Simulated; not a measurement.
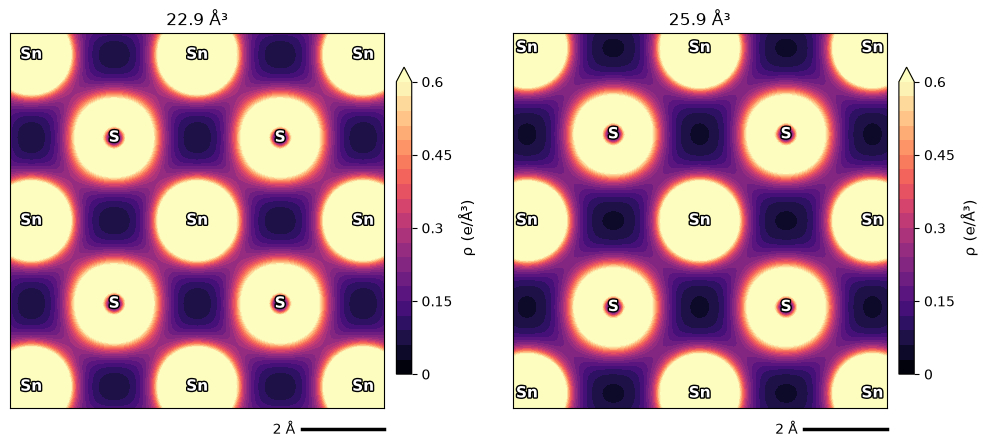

SnS. The valence charge density (pseudo) of cells scaled evenly to different volumes (given per atom above each panel), on the (101) plane of each (indices in the axes of the cell below), at one length scale and on one colour scale.

The calculation used an electronic-structure code, DFT, PBE, plane-wave PAW, default files, scalar-relativistic, frozen cores.

The largest cell:

```yaml
crystal:
  lattice:
    - [0.00000, 2.95688, 2.95688]
    - [2.95688, 0.00000, 2.95688]
    - [2.95688, 2.95688, 0.00000]
  atoms:
    - { symbol: Sn, position: [0.50000, 0.50000, 0.50000] }
    - { symbol: S, position: [0.00000, 0.00000, 0.00000] }
```

| volume (Å³/atom) | Sn–S contact in the plane (Å) | ρ at its midpoint (e/Å³) | pressure (GPa) | 
| --- | --- | --- | --- |
| 22.93 | 2.841 | 0.267 | 5.6 | 
| 23.41 | 2.861 | ? | ? | 
| 25.85 | 2.957 | 0.220 | −1.6 | 

### What values belong in the row with question marks?

Over the known rows ln ρ falls by 1.67 per Å of Sn–S distance (the line through the two), which gives 0.258 e/Å³ at 2.861 Å; the calculation gives 0.259 e/Å³. For the pressure, a straight line in volume between the neighbouring rows gives 4.4 GPa; the calculation gives 4.1, lower because pressure rises ever faster on compression.

Time and hardware: 3 timed runs behind this (inputs of 2 atoms) took 13 to 20 s of wall time each, on one thread of Intel Xeon at 2.5 GHz (Skylake/Cascade Lake). Launch command: `dft run input.yaml --threads 1 --pin off --max-ram 3072MiB --backend cpu --events-out ev --progress --plain --runs-dir out`. The hosts were shared with other jobs. The program was a development build.
